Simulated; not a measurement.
# (H3Ge)2NH (Ge₂NH₇): single points with varied inputs

Aim: run (H3Ge)2NH (Ge₂NH₇) under a spread of inputs, and see what each costs and gives.

Method: the settings change from run to run; program: unnamed code, Gaussian basis.

## Step 1: The geometry

An earlier PBE0-D4/def2-SVP relaxation fixed the geometry.

10 atoms, charge 0, spin multiplicity 1.

Atoms are counted from 1 here; the program's logs count them from 0.

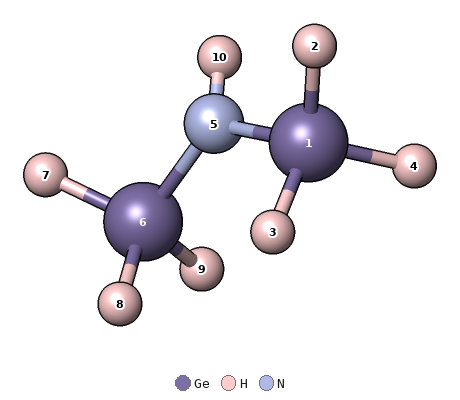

The structure; germanium purple, hydrogen pink, nitrogen light blue; atoms are numbered from 1 in the order of the file.

Coordinates:

```
atom    x (Å)    y (Å)    z (Å)
 Ge1  -0.3332   1.0950   1.1795
  H2   0.6333   2.0273   1.9360
  H3  -1.1747   1.8835   0.1614
  H4  -1.2795   0.4238   2.2045
  N5   0.6622  -0.1100   0.2182
 Ge6   0.1276  -1.0149  -1.2861
  H7   1.3871  -1.4306  -2.0717
  H8  -0.7361  -0.0399  -2.1051
  H9  -0.7035  -2.2831  -0.9727
 H10   1.4169  -0.5511   0.7360
```

## Step 2: PBEsol/STO-3G

Options: atoms shaken by 0.08 Å, density fitting with def2-universal-jkfit.

in.yaml

```yaml
crystal:
  periodic: [false, false, false]
  atoms:
    - {symbol: Ge, position_ang: [-0.404461, 1.093314, 1.066232]}
    - {symbol: H, position_ang: [0.744714, 1.990034, 1.958223]}
    - {symbol: H, position_ang: [-1.266672, 1.915149, 0.140488]}
    - {symbol: H, position_ang: [-1.278618, 0.279300, 2.124770]}
    - {symbol: N, position_ang: [0.628050, -0.143196, 0.131064]}
    - {symbol: Ge, position_ang: [0.115141, -0.967344, -1.410672]}
    - {symbol: H, position_ang: [1.474765, -1.544061, -2.120327]}
    - {symbol: H, position_ang: [-0.602879, -0.010162, -2.095514]}
    - {symbol: H, position_ang: [-0.769089, -2.312298, -1.059669]}
    - {symbol: H, position_ang: [1.315617, -0.475082, 0.910268]}
basis:
  gaussian: {orbitals: STO-3G, fitting: {mean_field: def2-universal-jkfit}}
hamiltonian: {xc: {name: PBEsol}}
scf: {omitted_lower_state_checks: [starts]}
```

The run is started by

```sh
dft run in.yaml --threads 4 --pin off --events-out ev --progress --plain --max-ram 3916MiB
```

Log:

```text
Functional definition: PBEsol
  name "PBEsol"
  cite "Perdew et al., Phys. Rev. Lett. 100, 136406 (2008) doi:10.1103/PhysRevLett.100.136406"
  cite "Perdew, Burke & Ernzerhof, Phys. Rev. Lett. 77, 3865 (1996) doi:10.1103/PhysRevLett.77.3865"
  parent pbesol
  exchange = pbesol_x
  correlation = pbesol_c
these checks for a lower state are left out or cut short: starts
735 factors; integrals over basis functions are off by at most 1.6e-2 eV
mean field evaluation 1: about -113013.1609 eV, gradient 3.1e2 eV
mean field evaluation 2: about -113090.4742 eV, gradient 1.4e2 eV
mean field evaluation 4: about -112353.2208 eV, gradient 4.9e2 eV
mean field evaluation 8: about -113203.6717 eV, gradient 3.1e0 eV
mean field evaluation 16: about -113203.7030 eV, gradient 1.4e-4 eV
mean field -113203.70295019 eV, -4160.1593511939 hartree, gradient 2.0e-5 eV, S^2 0.000000; 0 other end points of the search recorded, 0 dependent functions left out
reference -113203.70297320 eV, -4160.1593520391 hartree; 39, 39 occupied and 9, 9 virtual orbitals, 735 factors
Total energy: -113203.70297320 eV, -4160.1593520391 hartree
Checks for a lower state left out: starts
```

It took 0.75 s on 4 threads of Intel Xeon at 2.50GHz, shared host.

## Step 3: wB97X/def2-SVPD

Set apart from the defaults: coordinates scaled by 1.05, a point charge of 2.00 e beside it.

in.yaml

```yaml
crystal:
  periodic: [false, false, false]
  atoms:
    - {symbol: Ge, position_ang: [-0.349904, 1.149761, 1.238520]}
    - {symbol: H, position_ang: [0.664964, 2.128625, 2.032783]}
    - {symbol: H, position_ang: [-1.233460, 1.977703, 0.169503]}
    - {symbol: H, position_ang: [-1.343521, 0.444985, 2.314675]}
    - {symbol: N, position_ang: [0.695347, -0.115475, 0.229075]}
    - {symbol: Ge, position_ang: [0.133958, -1.065618, -1.350419]}
    - {symbol: H, position_ang: [1.456437, -1.502148, -2.175332]}
    - {symbol: H, position_ang: [-0.772883, -0.041933, -2.210317]}
    - {symbol: H, position_ang: [-0.738693, -2.397266, -1.021293]}
    - {symbol: H, position_ang: [1.487744, -0.578633, 0.772794]}
basis:
  gaussian: {orbitals: def2-SVPD, point_charges: [{charge: 2.00, position_ang: [6.393, -0.365, -0.521]}]}
hamiltonian: {xc: {name: wB97X}}
scf: {omitted_lower_state_checks: [starts]}
output: {forces: true}
```

Launched as before.

Log:

```text
Functional definition: wB97X
  name "wB97X"
  cite "Chai & Head-Gordon, J. Chem. Phys. 128, 084106 (2008) doi:10.1063/1.2834918"
  cite "Becke, J. Chem. Phys. 107, 8554 (1997) doi:10.1063/1.475007"
  parameter omega = 0.3/bohr
  parameter cx = 0.157706
  parameter cx1 = 0.726479
  parameter cx2 = 1.04760
  parameter cx3 = -5.70635
  parameter cx4 = 13.2794
  parameter css1 = -4.33879
  parameter css2 = 18.2308
  parameter css3 = -31.7430
  parameter css4 = 17.2901
  parameter cos1 = 2.37031
  parameter cos2 = -11.3995
  parameter cos3 = 6.58405
  parameter cos4 = -3.78132
  # The coefficients of nought are those of the uniform gas.
  exchange = spin_sum(e_x_unif_sr(omega)*poly(b97_u_x, 1 - cx, cx1, cx2, cx3, cx4)) + cx*exact_x_sr(omega)
      + exact_x_lr(omega)
  correlation = spin_sum(e_c_pw_same_spin*poly(b97_u_same, 1, css1, css2, css3, css4))
      + integral(e_c_pw_opposite_spin*poly(b97_u_opposite, 1, cos1, cos2, cos3, cos4))
these checks for a lower state are left out or cut short: starts
1486 factors; integrals over basis functions are off by at most 1.0e-3 eV
501 factors; integrals over basis functions are off by at most 2.5e-6 eV
mean field evaluation 1: about -114622.7277 eV, gradient 4.7e1 eV
mean field evaluation 2: about -114620.5370 eV, gradient 5.7e1 eV
mean field evaluation 4: about -114627.0097 eV, gradient 2.0e0 eV
mean field evaluation 8: about -114627.0216 eV, gradient 5.0e-2 eV
mean field evaluation 16: about -114627.0216 eV, gradient 3.5e-5 eV
mean field -114627.02161545 eV, -4212.4653473820 hartree, gradient 3.5e-5 eV, S^2 0.000000; 0 other end points of the search recorded, 0 dependent functions left out
the calculation of the forces begins
reference -114627.02157156 eV, -4212.4653457690 hartree; 39, 39 occupied and 113, 113 virtual orbitals, 1486 factors
Total energy: -114627.02157156 eV, -4212.4653457690 hartree
Atom 0 at    -0.349904     1.149761     1.238520 Å, force    -0.355640     0.016309    -0.005819 eV/Å
Atom 1 at     0.664964     2.128625     2.032783 Å, force    -0.641586    -0.805117    -0.661529 eV/Å
Atom 2 at    -1.233460     1.977703     0.169503 Å, force     0.793487    -0.700189     0.771761 eV/Å
Atom 3 at    -1.343521     0.444985     2.314675 Å, force     0.909763     0.477281    -0.914341 eV/Å
Atom 4 at     0.695347    -0.115475     0.229075 Å, force     0.810867    -0.623264     0.287284 eV/Å
Atom 5 at     0.133958    -1.065618    -1.350419 Å, force    -0.578892     0.221199     0.360947 eV/Å
Atom 6 at     1.456437    -1.502148    -2.175332 Å, force    -0.737555     0.335804     0.623276 eV/Å
Atom 7 at    -0.772883    -0.041933    -2.210317 Å, force     0.837807    -0.774806     0.692989 eV/Å
Atom 8 at    -0.738693    -2.397266    -1.021293 Å, force     0.833429     1.073249    -0.220834 eV/Å
Atom 9 at     1.487744    -0.578633     0.772794 Å, force    -1.753200     0.754488    -0.900820 eV/Å
Dipole moment:    -0.454775    -0.021602     0.118135 e Å
Checks for a lower state left out: starts
```

Run time: 11 s. Hardware: 4 threads of Intel Xeon at 2.50GHz, shared host.

Largest force 2.111 eV/Å, dipole 2.26 D.

## Step 4: PBE0/def2-SVPD

Set apart from the defaults: charge +1, multiplicity 2, D3(BJ) with three-body dispersion.

in.yaml

```yaml
crystal:
  periodic: [false, false, false]
  atoms:
    - {symbol: Ge, position_ang: [-0.333242, 1.095011, 1.179542]}
    - {symbol: H, position_ang: [0.633299, 2.027262, 1.935984]}
    - {symbol: H, position_ang: [-1.174724, 1.883526, 0.161432]}
    - {symbol: H, position_ang: [-1.279544, 0.423795, 2.204453]}
    - {symbol: N, position_ang: [0.662235, -0.109976, 0.218166]}
    - {symbol: Ge, position_ang: [0.127579, -1.014874, -1.286113]}
    - {symbol: H, position_ang: [1.387083, -1.430618, -2.071744]}
    - {symbol: H, position_ang: [-0.736079, -0.039936, -2.105064]}
    - {symbol: H, position_ang: [-0.703517, -2.283110, -0.972660]}
    - {symbol: H, position_ang: [1.416899, -0.551079, 0.735994]}
basis:
  gaussian: {orbitals: def2-SVPD}
total_charge: 1
magnetization: {spin_polarized: true, initial_magnetization: 1}
hamiltonian: {xc: {name: PBE0}, dispersion: d3bjatm}
output: {forces: true}
```

The command is unchanged.

Log:

```text
Functional definition: PBE0
  name "PBE0"
  cite "Adamo & Barone, J. Chem. Phys. 110, 6158 (1999) doi:10.1063/1.478522"
  cite "Perdew, Burke & Ernzerhof, Phys. Rev. Lett. 77, 3865 (1996) doi:10.1103/PhysRevLett.77.3865"
  parent pbe
  parameter a = 0.25
  parameter kappa = 0.804
  parameter beta = 0.06672455060314922
  exchange = (1 - a)*pbe_x(kappa = kappa, mu = beta*pi^2/3) + a*exact_x
  correlation = pbe_c(beta = beta)
1485 factors; integrals over basis functions are off by at most 1.1e-3 eV
mean field evaluation 1: about -114587.4755 eV, gradient 5.3e1 eV
mean field evaluation 2: about -114551.5409 eV, gradient 9.1e1 eV
mean field evaluation 4: about -114600.0005 eV, gradient 6.0e0 eV
mean field evaluation 8: about -114600.2303 eV, gradient 2.1e-1 eV
mean field evaluation 16: about -114600.2430 eV, gradient 3.2e-4 eV
mean field -114600.24296381 eV, -4211.4812500854 hartree, gradient 6.0e-5 eV, S^2 0.759017; 0 other end points of the search recorded, 0 dependent functions left out
the calculation of the forces begins
reference -114600.24299821 eV, -4211.4812513496 hartree; 39, 38 occupied and 113, 114 virtual orbitals, 1485 factors
Total energy: -114600.41425015 eV, -4211.4875447422 hartree
Atom 0 at    -0.333242     1.095011     1.179542 Å, force    -1.075165     2.351664     0.875250 eV/Å
Atom 1 at     0.633299     2.027262     1.935984 Å, force     0.094738    -0.308919    -0.119630 eV/Å
Atom 2 at    -1.174724     1.883526     0.161432 Å, force     0.151703    -0.288601    -0.047028 eV/Å
Atom 3 at    -1.279544     0.423795     2.204453 Å, force     0.274427    -0.432406    -0.196274 eV/Å
Atom 4 at     0.662235    -0.109976     0.218166 Å, force     0.150982    -0.924840     0.821929 eV/Å
Atom 5 at     0.127579    -1.014874    -1.286113 Å, force    -0.398852    -0.648263    -2.625871 eV/Å
Atom 6 at     1.387083    -1.430618    -2.071744 Å, force    -0.000143     0.083123     0.336462 eV/Å
Atom 7 at    -0.736079    -0.039936    -2.105064 Å, force     0.081328     0.022537     0.321263 eV/Å
Atom 8 at    -0.703517    -2.283110    -0.972660 Å, force     0.140813     0.170858     0.503179 eV/Å
Atom 9 at     1.416899    -0.551079     0.735994 Å, force     0.580169    -0.025154     0.130721 eV/Å
Dipole moment:     0.208939    -0.193242     0.205309 e Å
```

Wall time 9.5 s (4 threads of Intel Xeon at 2.50GHz, shared host).

Largest force 2.734 eV/Å, ⟨S²⟩ 0.759.

## Step 5: B97M-V/def2-TZVP

Options: multiplicity 3.

in.yaml, as its differences from that of step 4:

```diff
@@ -14,6 +14,5 @@
 basis:
-  gaussian: {orbitals: def2-SVPD}
-total_charge: 1
-magnetization: {spin_polarized: true, initial_magnetization: 1}
-hamiltonian: {xc: {name: PBE0}, dispersion: d3bjatm}
-output: {forces: true}
+  gaussian: {orbitals: def2-TZVP}
+magnetization: {spin_polarized: true, initial_magnetization: 2}
+hamiltonian: {xc: {name: B97M-V}}
+scf: {omitted_lower_state_checks: [starts]}
```

Launched as before.

Log:

```text
Functional definition: B97M-V
  name "B97M-V"
  cite "Mardirossian & Head-Gordon, J. Chem. Phys. 142, 074111 (2015) doi:10.1063/1.4907719"
  cite "Becke, J. Chem. Phys. 107, 8554 (1997) doi:10.1063/1.475007"
  cite "Vydrov & Van Voorhis, J. Chem. Phys. 133, 244103 (2010) doi:10.1063/1.3521275"
  # Of w^i u^j: cxij and so on, Table III.
  parameter cx00 = 1.000
  parameter cx01 = 1.308
  parameter cx02 = 1.901
  parameter cx10 = 0.416
  parameter cx11 = 3.070
  parameter css00 = 1.000
  parameter css02 = -1.855
  parameter css10 = -5.668
  parameter css32 = -20.497
  parameter css42 = -20.364
  parameter cos00 = 1.000
  parameter cos01 = 1.573
  parameter cos03 = -6.298
  parameter cos10 = 2.535
  parameter cos32 = -6.427
  parameter b = 6.0
  parameter c = 0.01
  gx(w, u) = cx00 + cx01*u + cx02*u^2 + (cx10 + cx11*u)*w
  gss(w, u) = css00 + css02*u^2 + css10*w + (css32*w^3 + css42*w^4)*u^2
  gos(w, u) = cos00 + cos01*u + cos03*u^3 + cos10*w + cos32*w^3*u^2
  exchange = spin_sum(e_x_unif_s*gx(b97_w, b97_u_x))
  correlation = spin_sum(e_c_pw_mod_same_spin*gss(b97_w, b97_u_same))
      + integral(e_c_pw_mod_opposite_spin*gos(b97_w_opposite, b97_u_opposite)) + vv10(b, c)
these checks for a lower state are left out or cut short: starts
1179 factors; their error is unknown
mean field evaluation 1: about -114606.8797 eV, gradient 4.4e1 eV
mean field evaluation 2: about -114570.8301 eV, gradient 8.7e1 eV
mean field evaluation 4: about -114614.2719 eV, gradient 1.1e1 eV
mean field evaluation 8: about -114615.0193 eV, gradient 2.9e-1 eV
mean field evaluation 16: about -114614.9939 eV, gradient 2.0e-3 eV
mean field -114614.99388228 eV, -4212.0233363405 hartree, gradient 5.9e-5 eV, S^2 2.005600; 0 other end points of the search recorded, 0 dependent functions left out
reference -114614.99394791 eV, -4212.0233387524 hartree; 40, 38 occupied and 129, 131 virtual orbitals, 1179 factors
Total energy: -114614.99394791 eV, -4212.0233387524 hartree
Checks for a lower state left out: starts
```

Wall time 14 s (4 threads of Intel Xeon at 2.50GHz, shared host).

⟨S²⟩ 2.006.

## Step 6: The runs in one table

```
           level  charge  multiplicity              geometry  functions  energy (eV)    time
   PBEsol/STO-3G       0             1                shaken         48  -113203.703  0.75 s
 wB97X/def2-SVPD       0             1  scaled, point charge        152  -114627.022    11 s
  PBE0/def2-SVPD       1             2               relaxed        152  -114600.414   9.5 s
B97M-V/def2-TZVP       0             3               relaxed        169  -114614.994    14 s
```

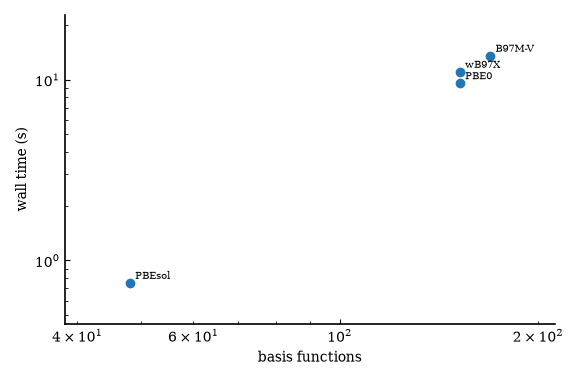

Wall time against the number of basis functions (shared host).

## Step 7: Outcome

```
quantity                   value
    runs                       4
quickest   PBEsol/STO-3G, 0.75 s
 slowest  B97M-V/def2-TZVP, 14 s
```

In words: The runs differ in state or geometry as well as level, so their energies can't be set against each other. B97M-V/def2-TZVP took 18 times as long as PBEsol/STO-3G. The jobs differ in tasks and options as well as level.
